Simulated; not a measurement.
# Ba: energies, forces and stress near the listed structure

Aim: see how energy, forces, stress and gap of Ba answer to moves of single atoms, further strains and shifts, swapped elements, distortions that keep the symmetry. Nothing is relaxed unless a step says so.

Computed with an electronic-structure code (DFT PBE, scalar-relativistic, plane waves, PAW, unless a step's input says otherwise).

## Step 1: The system as given

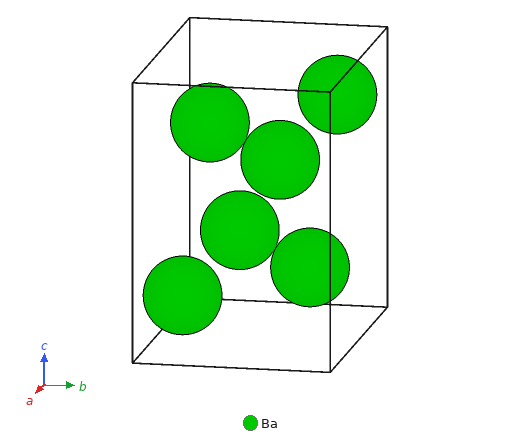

The starting structure, seen slightly off an axis (barium green). The cell drawn here is the conventional one.

Structure file:

```
CELL_PARAMETERS angstrom
3.59177 -2.51690 0.00000
3.59177 2.51690 0.00000
0.00000 0.00000 7.19005
ATOMIC_POSITIONS crystal
Ba 0.74677 0.25323 0.25000
Ba 0.25323 0.74677 0.75000
```

The structure comes from the Materials Project (structure only).

## Step 2: A distortion of lower symmetry

The change: strain xx, yy, zz, yz, xz, xy = -0.6, -0.2, -1.0, +0.0, +0.0, +1.0 %; atoms moved by 0.15 Å root mean square, at most 0.15 Å.

The input, input.yaml:

```yaml
crystal:
  lattice:
    - [3.5437969245, -2.4754996415, 0.0]
    - [3.5941350091, 2.5473351161, 0.0]
    - [0.0, 0.0, 7.1159158142]
  atoms:
    - { symbol: Ba, position: [0.7805916036, 0.229060093, 0.25] }
    - { symbol: Ba, position: [0.2194083964, 0.770939907, 0.75] }
basis:
  ecutwfc: 420
kpoints:
  mp_grid: { grid: [10, 10, 6] }
hamiltonian:
  xc: pbe
scf:
  occupations: { method: gaussian, width: 0.1 }
output:
  forces: true
  stress: true
  eigenvalues: true
```

Started as:

```
$ dft run input.yaml --threads 1 --pin off --max-ram 1331MiB --backend cpu --events-out ev --progress --plain --runs-dir out
```

What it wrote (excerpt; [...] marks lines left out):

```text
Warning: RAYON_NUM_THREADS=1 ignored (pool sized by the plan → 1); use --threads N
[...]
Pseudopotentials: kind: paw
Pseudopotential: Ba, paw, valence charge 10, recommended cutoff 420 eV (normal), Ba.paw
Functional definition: PBE
[...]
Crystal: 2 atoms, lattice volume = 127.549 Å³
Basis set: ecut = 420 eV, 2489 PW (Γ), exchange–correlation on 60×60×96 points (8 copies of the dense FFT grid, shifted against one another)
Bands: 14, of which v1, the nominal top of the filled ones, is band 10 counted from 1 (9 counted from 0)
Symmetry: 4 space group operations
Space group: P21/m (ITA 11), of the structure as read, at distance tolerance 5.0e-5 Å
k-points: 208 of 600
[...]
SCF iter   1: F=—  HF=-11899.062117 eV  |F-HF|=—  |Δ(HF+E_count)|=         —  Δρ=9.88e-4  dr2=2.03e-3  ethr=1.77e-3  ⟨swp⟩=6.3  Hψ=19199  notcnv=0
[...]
SCF iter   6: F=-11899.061974 eV  HF=-11899.061974 eV  |F-HF|=4.30e-9  |Δ(HF+E_count)|=   8.06e-8  Δρ=2.04e-6  dr2=6.70e-9  ethr=5.00e-10  ⟨swp⟩=6.1  Hψ=15198  notcnv=0
[...]
SCF converged after 6 iterations
Free energy (F): -11899.061974 eV
[...]
E sigma→0 (E₀):  -11899.055755 eV
Entropy (-TS):   -0.012439 eV (-6.219 meV/atom)
Fermi energy:    5.723211 eV
[...]
--- Forces (eV/Å), atoms counted from 1 ---
  atom   1  Ba    -0.00362431     0.17239892     0.00000000
  atom   2  Ba     0.00362431    -0.17239892     0.00000000
[...]
--- Stress (GPa, compression-positive) ---
       -0.157885      -0.170076       0.000000
       -0.170076      -0.116391       0.000000
        0.000000       0.000000       0.059525
  P = ⅓ Tr σ = -0.0716 GPa (-0.716 kbar)
--- Band table (eV; the first three rows and the last of 208) ---
  k-point 0: bands = ["-23.1558", "-23.1117", "-8.5708", "-8.2534", "-8.1199", "-8.1113", "-8.1079", "-8.1034", "3.0114", "4.8809", "6.4745", "6.9382", "7.4412", "7.6030"]
[...]
```

Run time: 44 s. Hardware: 1 thread of an x86-64 CPU, shared host; peak memory 0.6 GiB.

## Step 3: One element swapped, cell strained: Ba → Ca, first probe

Against the listed cell: Ca takes all sites of Ba, and lengths are scaled by 0.891 as a first guess of the size; strain xx, yy, zz, yz, xz, xy = +4.9, +3.8, +3.1, +0.0, +0.0, +0.0 %; atoms moved by 0.03 Å root mean square, at most 0.03 Å.

The input, input.yaml:

```yaml
crystal:
  lattice:
    - [3.3582411461, -2.3273744112, 0.0]
    - [3.3582411461, 2.3273744112, 0.0]
    - [0.0, 0.0, 6.6042750752]
  atoms:
    - { symbol: Ca, position: [0.7527336723, 0.2472663277, 0.25] }
    - { symbol: Ca, position: [0.2472663277, 0.7527336723, 0.75] }
basis:
  ecutwfc: 420
kpoints:
  mp_grid: { grid: [6, 6, 4] }
hamiltonian:
  xc: pbe
scf:
  occupations: { method: gaussian, width: 0.1 }
output:
  forces: true
  stress: true
  eigenvalues: true
```

Started as:

```
$ dft run input.yaml --threads 1 --pin off --max-ram 1331MiB --backend cpu --events-out ev --progress --plain --runs-dir out
```

What it wrote (excerpt; [...] marks lines left out):

```text
Warning: RAYON_NUM_THREADS=1 ignored (pool sized by the plan → 1); use --threads N
[...]
Pseudopotentials: kind: paw
Pseudopotential: Ca, paw, valence charge 10, recommended cutoff 420 eV (normal), Ca.paw
Functional definition: PBE
[...]
Crystal: 2 atoms, lattice volume = 103.237 Å³
Basis set: ecut = 420 eV, 1991 PW (Γ), exchange–correlation on 60×60×90 points (8 copies of the dense FFT grid, shifted against one another)
Bands: 14, of which v1, the nominal top of the filled ones, is band 10 counted from 1 (9 counted from 0)
Symmetry: 8 space group operations
Space group: Cmcm (ITA 63), of the structure as read, at distance tolerance 4.7e-5 Å
k-points: 39 of 144
[...]
SCF iter   1: F=—  HF=-3633.514176 eV  |F-HF|=—  |Δ(HF+E_count)|=         —  Δρ=1.01e-3  dr2=2.04e-3  ethr=1.77e-3  ⟨swp⟩=7.1  Hψ=3567  notcnv=0
[...]
SCF iter   6: F=-3633.514558 eV  HF=-3633.514558 eV  |F-HF|=1.76e-9  |Δ(HF+E_count)|=   3.79e-8  Δρ=1.58e-6  dr2=2.67e-9  ethr=5.00e-10  ⟨swp⟩=3.6  Hψ=2599  notcnv=0
[...]
SCF converged after 6 iterations
Free energy (F): -3633.514558 eV
[...]
E sigma→0 (E₀):  -3633.504372 eV
Entropy (-TS):   -0.020371 eV (-10.186 meV/atom)
Fermi energy:    3.723428 eV
[...]
--- Forces (eV/Å), atoms counted from 1 ---
  atom   1  Ca     0.00000000     0.01911003     0.00000000
  atom   2  Ca     0.00000000    -0.01911003     0.00000000
[...]
--- Stress (GPa, compression-positive) ---
       -2.737277       0.000000       0.000000
        0.000000      -2.487366       0.000000
        0.000000       0.000000      -2.104409
  P = ⅓ Tr σ = -2.4430 GPa (-24.430 kbar)
--- Band table (eV; the first three rows and the last of 39) ---
  k-point 0: bands = ["-38.8596", "-38.8537", "-19.8527", "-19.8129", "-19.7887", "-19.7864", "-19.7852", "-19.7847", "0.0063", "2.9148", "3.5836", "4.9926", "5.6667", "5.6705"]
[...]
```

It took 7 s on 1 thread of an x86-64 CPU, shared host; peak memory 0.36 GiB.

## Step 4: Substitution of an element, cell strained: Ba → Ca

input.yaml: that of step 3 with these lines changed.

```diff
@@ -11,3 +11,3 @@
 kpoints:
-  mp_grid: { grid: [6, 6, 4] }
+  mp_grid: { grid: [12, 12, 6] }
 hamiltonian:
```

Started as:

```
$ dft run input.yaml --threads 1 --pin off --max-ram 1331MiB --backend cpu --events-out ev --progress --plain --runs-dir out
```

What it wrote (excerpt; [...] marks lines left out):

```text
Warning: RAYON_NUM_THREADS=1 ignored (pool sized by the plan → 1); use --threads N
[...]
Pseudopotentials: kind: paw
Pseudopotential: Ca, paw, valence charge 10, recommended cutoff 420 eV (normal), Ca.paw
Functional definition: PBE
[...]
Crystal: 2 atoms, lattice volume = 103.237 Å³
Basis set: ecut = 420 eV, 1991 PW (Γ), exchange–correlation on 60×60×90 points (8 copies of the dense FFT grid, shifted against one another)
Bands: 14, of which v1, the nominal top of the filled ones, is band 10 counted from 1 (9 counted from 0)
Symmetry: 8 space group operations
Space group: Cmcm (ITA 63), of the structure as read, at distance tolerance 4.7e-5 Å
k-points: 172 of 864
[...]
SCF iter   1: F=—  HF=-3633.524854 eV  |F-HF|=—  |Δ(HF+E_count)|=         —  Δρ=1.02e-3  dr2=2.02e-3  ethr=1.77e-3  ⟨swp⟩=7.0  Hψ=15920  notcnv=0
[...]
SCF iter   6: F=-3633.525290 eV  HF=-3633.525290 eV  |F-HF|=3.34e-10  |Δ(HF+E_count)|=   7.80e-8  Δρ=1.76e-6  dr2=4.37e-9  ethr=5.00e-10  ⟨swp⟩=3.7  Hψ=12334  notcnv=0
[...]
SCF converged after 6 iterations
Free energy (F): -3633.525290 eV
[...]
E sigma→0 (E₀):  -3633.517083 eV
Entropy (-TS):   -0.016415 eV (-8.208 meV/atom)
Fermi energy:    3.701064 eV
[...]
--- Forces (eV/Å), atoms counted from 1 ---
  atom   1  Ca     0.00000000     0.01922050     0.00000000
  atom   2  Ca     0.00000000    -0.01922050     0.00000000
[...]
--- Stress (GPa, compression-positive) ---
       -2.664981       0.000000       0.000000
        0.000000      -2.486471       0.000000
        0.000000       0.000000      -2.209722
  P = ⅓ Tr σ = -2.4537 GPa (-24.537 kbar)
--- Band table (eV; the first three rows and the last of 172) ---
  k-point 0: bands = ["-38.8587", "-38.8528", "-19.8530", "-19.8107", "-19.7864", "-19.7858", "-19.7850", "-19.7846", "0.0064", "2.9152", "3.5835", "4.9933", "5.6669", "5.6714"]
[...]
```

Run time: 26 s. Hardware: 1 thread of an x86-64 CPU, shared host; peak memory 0.49 GiB.

## Step 5: Changed: occupations.method fermi_dirac, occupations.width 0.2, lower_state_search off

input.yaml: that of step 4 with these lines changed.

```diff
@@ -15,6 +15,7 @@
 scf:
-  occupations: { method: gaussian, width: 0.1 }
+  occupations: { method: fermi_dirac, width: 0.2 }
+  lower_state_search: "off"
 output:
   forces: true
+  eigenvalues: true
   stress: true
-  eigenvalues: true
```

Started as:

```
$ dft run input.yaml --threads 1 --pin off --max-ram 1331MiB --backend cpu --events-out ev --progress --plain --runs-dir out
```

What it wrote (excerpt; [...] marks lines left out):

```text
Warning: RAYON_NUM_THREADS=1 ignored (pool sized by the plan → 1); use --threads N
band count auto-derived: 15 (N_el = 20.0; filled up to band 10; 14 by the electrons, moments and atoms)
[...]
Pseudopotentials: kind: paw
Pseudopotential: Ca, paw, valence charge 10, recommended cutoff 420 eV (normal), Ca.paw
Functional definition: PBE
[...]
Crystal: 2 atoms, lattice volume = 103.237 Å³
Basis set: ecut = 420 eV, 1991 PW (Γ), exchange–correlation on 60×60×90 points (8 copies of the dense FFT grid, shifted against one another)
Bands: 15, of which v1, the nominal top of the filled ones, is band 10 counted from 1 (9 counted from 0)
Symmetry: 8 space group operations
Space group: Cmcm (ITA 63), of the structure as read, at distance tolerance 4.7e-5 Å
k-points: 172 of 864
[...]
SCF iter   1: F=—  HF=-3633.702720 eV  |F-HF|=—  |Δ(HF+E_count)|=         —  Δρ=5.01e-4  dr2=2.58e-4  ethr=1.77e-3  ⟨swp⟩=7.2  Hψ=16452  notcnv=0
[...]
SCF iter   6: F=-3633.703711 eV  HF=-3633.703711 eV  |F-HF|=2.71e-8  |Δ(HF+E_count)|=   6.62e-8  Δρ=4.99e-6  dr2=5.27e-8  ethr=5.00e-10  ⟨swp⟩=5.9  Hψ=12232  notcnv=0
[...]
SCF converged after 6 iterations
Free energy (F): -3633.703711 eV
[...]
E sigma→0 (E₀):  -3633.527665 eV
Entropy (-TS):   -0.352092 eV (-176.046 meV/atom)
Fermi energy:    3.641249 eV
[...]
--- Forces (eV/Å), atoms counted from 1 ---
  atom   1  Ca     0.00000000     0.01895164     0.00000000
  atom   2  Ca     0.00000000    -0.01895164     0.00000000
[...]
--- Stress (GPa, compression-positive) ---
       -2.665037       0.000000       0.000000
        0.000000      -2.441635       0.000000
        0.000000       0.000000      -2.259254
  P = ⅓ Tr σ = -2.4553 GPa (-24.553 kbar)
--- Band table (eV; the first three rows and the last of 172) ---
  k-point 0: bands = ["-38.8005", "-38.7946", "-19.7998", "-19.7559", "-19.7323", "-19.7315", "-19.7314", "-19.7311", "0.0114", "2.9261", "3.5878", "5.0202", "5.6989", "5.7045", "5.7863"]
[...]
```

Run time: 24 s. Hardware: 1 thread of an x86-64 CPU, shared host; peak memory 0.5 GiB.

```
    run     ending        energy change  pressure (GPa)  gap (eV)  force (eV/Å)  cycles  time
 step 4  converged                    0            -2.5      0.00          0.02       6  26 s
variant  converged  -5.3 meV/atom (σ→0)            -2.5      0.00          0.02       6  24 s
```

Changing the smearing and search for lower states moves the energy by -5.3 meV/atom (σ→0 values).

## Step 6: A change within a subgroup

What differs from the listed cell: strain xx, yy, zz, yz, xz, xy = +5.9, +1.4, +4.9, +0.0, +0.0, +4.0 %; atoms moved by 0.06 Å root mean square, at most 0.06 Å.

The input, input.yaml:

```yaml
crystal:
  lattice:
    - [3.7037664834, -2.4090991661, 0.0]
    - [3.9051188218, 2.6964410645, 0.0]
    - [0.0, 0.0, 7.5411350861]
  atoms:
    - { symbol: Ba, position: [0.7564414557, 0.2396995251, 0.25] }
    - { symbol: Ba, position: [0.2435585443, 0.7603004749, 0.75] }
basis:
  ecutwfc: 420
kpoints:
  mp_grid: { grid: [10, 8, 6] }
hamiltonian:
  xc: pbe
scf:
  occupations: { method: gaussian, width: 0.1 }
output:
  forces: true
  stress: true
  eigenvalues: true
```

Started as:

```
$ dft run input.yaml --threads 1 --pin off --max-ram 1331MiB --backend cpu --events-out ev --progress --plain --runs-dir out
```

What it wrote (excerpt; [...] marks lines left out):

```text
Warning: RAYON_NUM_THREADS=1 ignored (pool sized by the plan → 1); use --threads N
[...]
Pseudopotentials: kind: paw
Pseudopotential: Ba, paw, valence charge 10, recommended cutoff 420 eV (normal), Ba.paw
Functional definition: PBE
[...]
Crystal: 2 atoms, lattice volume = 146.259 Å³
Basis set: ecut = 420 eV, 2865 PW (Γ), exchange–correlation on 60×64×108 points (8 copies of the dense FFT grid, shifted against one another)
Bands: 14, of which v1, the nominal top of the filled ones, is band 10 counted from 1 (9 counted from 0)
Symmetry: 4 space group operations
Space group: P21/m (ITA 11), of the structure as read, at distance tolerance 5.3e-5 Å
k-points: 168 of 480
[...]
SCF iter   1: F=—  HF=-11898.991294 eV  |F-HF|=—  |Δ(HF+E_count)|=         —  Δρ=7.78e-4  dr2=1.03e-3  ethr=1.77e-3  ⟨swp⟩=6.6  Hψ=15908  notcnv=0
[...]
SCF iter   6: F=-11898.991584 eV  HF=-11898.991584 eV  |F-HF|=4.51e-10  |Δ(HF+E_count)|=   2.55e-8  Δρ=1.96e-6  dr2=4.82e-9  ethr=1.52e-10  ⟨swp⟩=3.8  Hψ=11727  notcnv=0
[...]
SCF converged after 6 iterations
Free energy (F): -11898.991584 eV
[...]
E sigma→0 (E₀):  -11898.985394 eV
Entropy (-TS):   -0.012380 eV (-6.190 meV/atom)
Fermi energy:    4.789664 eV
[...]
--- Forces (eV/Å), atoms counted from 1 ---
  atom   1  Ba     0.00505459     0.05202347     0.00000000
  atom   2  Ba    -0.00505459    -0.05202347     0.00000000
[...]
--- Stress (GPa, compression-positive) ---
       -1.061316      -0.579006       0.000000
       -0.579006      -0.914558       0.000000
        0.000000       0.000000      -1.006211
  P = ⅓ Tr σ = -0.9940 GPa (-9.940 kbar)
--- Band table (eV; the first three rows and the last of 168) ---
  k-point 0: bands = ["-24.3588", "-24.3367", "-9.6567", "-9.4630", "-9.3857", "-9.3708", "-9.3566", "-9.3530", "2.1450", "3.9685", "5.5885", "5.6305", "6.1403", "6.4693"]
[...]
```

Wall time 42 s (1 thread of an x86-64 CPU, shared host); peak memory 0.59 GiB.

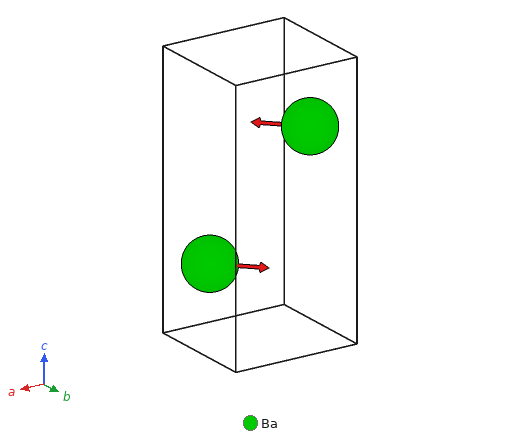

The distorted cell with the forces as red arrows; the longest stands for 0.05 eV/Å.

## Step 7: A change within the space group

What differs from the listed cell: strain xx, yy, zz, yz, xz, xy = -3.5, -0.7, -0.3, +0.0, +0.0, +0.0 %; atoms moved by 0.10 Å root mean square, at most 0.10 Å.

The input, input.yaml:

```yaml
crystal:
  lattice:
    - [3.4667440865, -2.500242324, 0.0]
    - [3.4667440865, 2.500242324, 0.0]
    - [0.0, 0.0, 7.1684750445]
  atoms:
    - { symbol: Ba, position: [0.7666396444, 0.2333603556, 0.25] }
    - { symbol: Ba, position: [0.2333603556, 0.7666396444, 0.75] }
basis:
  ecutwfc: 420
kpoints:
  mp_grid: { grid: [10, 10, 6] }
hamiltonian:
  xc: pbe
scf:
  occupations: { method: gaussian, width: 0.1 }
output:
  forces: true
  stress: true
  eigenvalues: true
  populations: true
```

Started as:

```
$ dft run input.yaml --threads 1 --pin off --max-ram 1331MiB --backend cpu --events-out ev --progress --plain --runs-dir out
```

What it wrote (excerpt; [...] marks lines left out):

```text
Warning: RAYON_NUM_THREADS=1 ignored (pool sized by the plan → 1); use --threads N
[...]
Pseudopotentials: kind: paw
Pseudopotential: Ba, paw, valence charge 10, recommended cutoff 420 eV (normal), Ba.paw
Functional definition: PBE
[...]
Crystal: 2 atoms, lattice volume = 124.268 Å³
Basis set: ecut = 420 eV, 2441 PW (Γ), exchange–correlation on 60×60×96 points (8 copies of the dense FFT grid, shifted against one another)
Bands: 14, of which v1, the nominal top of the filled ones, is band 10 counted from 1 (9 counted from 0)
Symmetry: 8 space group operations
Space group: Cmcm (ITA 63), of the structure as read, at distance tolerance 5.0e-5 Å
k-points: 124 of 600
[...]
SCF iter   1: F=—  HF=-11899.072379 eV  |F-HF|=—  |Δ(HF+E_count)|=         —  Δρ=1.04e-3  dr2=2.08e-3  ethr=1.77e-3  ⟨swp⟩=6.3  Hψ=11414  notcnv=0
[...]
SCF iter   6: F=-11899.072352 eV  HF=-11899.072352 eV  |F-HF|=3.40e-9  |Δ(HF+E_count)|=   7.72e-8  Δρ=2.13e-6  dr2=4.34e-9  ethr=4.92e-10  ⟨swp⟩=3.7  Hψ=8750  notcnv=0
[...]
SCF converged after 6 iterations
Free energy (F): -11899.072352 eV
[...]
E sigma→0 (E₀):  -11899.066161 eV
Entropy (-TS):   -0.012381 eV (-6.190 meV/atom)
Fermi energy:    5.920767 eV
[...]
--- Forces (eV/Å), atoms counted from 1 ---
  atom   1  Ba     0.00000000     0.10378798     0.00000000
  atom   2  Ba     0.00000000    -0.10378798     0.00000000
[...]
--- Stress (GPa, compression-positive) ---
        0.475882       0.000000       0.000000
        0.000000       0.149611       0.000000
        0.000000       0.000000      -0.144091
  P = ⅓ Tr σ = 0.1605 GPa (1.605 kbar)
--- Band table (eV; the first three rows and the last of 124) ---
  k-point 0: bands = ["-22.9111", "-22.8692", "-8.3214", "-7.9867", "-7.8620", "-7.8536", "-7.8494", "-7.8423", "3.1930", "5.0290", "6.6022", "7.1120", "7.6428", "7.7656"]
[...]
--- Löwdin populations: 2 sites ---
  site symbol       q [e]
     0     Ba      9.4002
     1     Ba      9.4002
  spilling = 0.059977 (of n_electrons = 20.000000)
```

Wall time 33 s (1 thread of an x86-64 CPU, shared host); peak memory 0.49 GiB.

By site:

```
atom  Löwdin electrons
 Ba1              9.40
 Ba2              9.40
```

The Löwdin counts miss 1.20 of the 20 electrons, which the atomic orbitals do not span, so they are no charges.

## Step 8: A single atom displaced

The change: atom 2 (Ba) moved by 0.15 Å.

The input, input.yaml:

```yaml
crystal:
  lattice:
    - [3.59177373, -2.51690423, 0.0]
    - [3.59177373, 2.51690423, 0.0]
    - [0.0, 0.0, 7.19004518]
  atoms:
    - { symbol: Ba, position: [0.74677397, 0.25322603, 0.25] }
    - { symbol: Ba, position: [0.2560569473, 0.7797331691, 0.752084827] }
basis:
  ecutwfc: 420
kpoints:
  mp_grid: { grid: [10, 10, 6] }
hamiltonian:
  xc: pbe
scf:
  occupations: { method: gaussian, width: 0.1 }
output:
  forces: true
  stress: true
  eigenvalues: true
```

Started as:

```
$ dft run input.yaml --threads 1 --pin off --max-ram 1331MiB --backend cpu --events-out ev --progress --plain --runs-dir out
```

What it wrote (excerpt; [...] marks lines left out):

```text
Warning: RAYON_NUM_THREADS=1 ignored (pool sized by the plan → 1); use --threads N
[...]
Pseudopotentials: kind: paw
Pseudopotential: Ba, paw, valence charge 10, recommended cutoff 420 eV (normal), Ba.paw
Functional definition: PBE
[...]
Crystal: 2 atoms, lattice volume = 129.998 Å³
Basis set: ecut = 420 eV, 2537 PW (Γ), exchange–correlation on 60×60×100 points (8 copies of the dense FFT grid, shifted against one another)
Bands: 14, of which v1, the nominal top of the filled ones, is band 10 counted from 1 (9 counted from 0)
Symmetry: 2 space group operations
Space group: P-1 (ITA 2), of the structure as read, at distance tolerance 5.1e-5 Å
k-points: 304 of 600
[...]
SCF iter   1: F=—  HF=-11899.082023 eV  |F-HF|=—  |Δ(HF+E_count)|=         —  Δρ=9.44e-4  dr2=1.78e-3  ethr=1.77e-3  ⟨swp⟩=6.3  Hψ=28232  notcnv=0
[...]
SCF iter   6: F=-11899.081955 eV  HF=-11899.081955 eV  |F-HF|=2.29e-9  |Δ(HF+E_count)|=   3.81e-8  Δρ=2.35e-6  dr2=4.58e-9  ethr=3.37e-10  ⟨swp⟩=3.7  Hψ=21515  notcnv=0
[...]
SCF converged after 6 iterations
Free energy (F): -11899.081955 eV
[...]
E sigma→0 (E₀):  -11899.075796 eV
Entropy (-TS):   -0.012319 eV (-6.159 meV/atom)
Fermi energy:    5.589215 eV
[...]
--- Forces (eV/Å), atoms counted from 1 ---
  atom   1  Ba     0.01695597     0.02867314     0.01944854
  atom   2  Ba    -0.01695597    -0.02867314    -0.01944854
[...]
--- Stress (GPa, compression-positive) ---
       -0.227515      -0.008490       0.001025
       -0.008490      -0.204399       0.001737
        0.001025       0.001737      -0.235053
  P = ⅓ Tr σ = -0.2223 GPa (-2.223 kbar)
--- Band table (eV; the first three rows and the last of 304) ---
  k-point 0: bands = ["-23.3187", "-23.2813", "-8.7026", "-8.4177", "-8.2874", "-8.2869", "-8.2866", "-8.2857", "2.8788", "4.7336", "6.3443", "6.7260", "7.3739", "7.4137"]
[...]
```

It took 72 s on 1 thread of an x86-64 CPU, shared host; peak memory 0.73 GiB.

(Continued in part 2 of 2.)
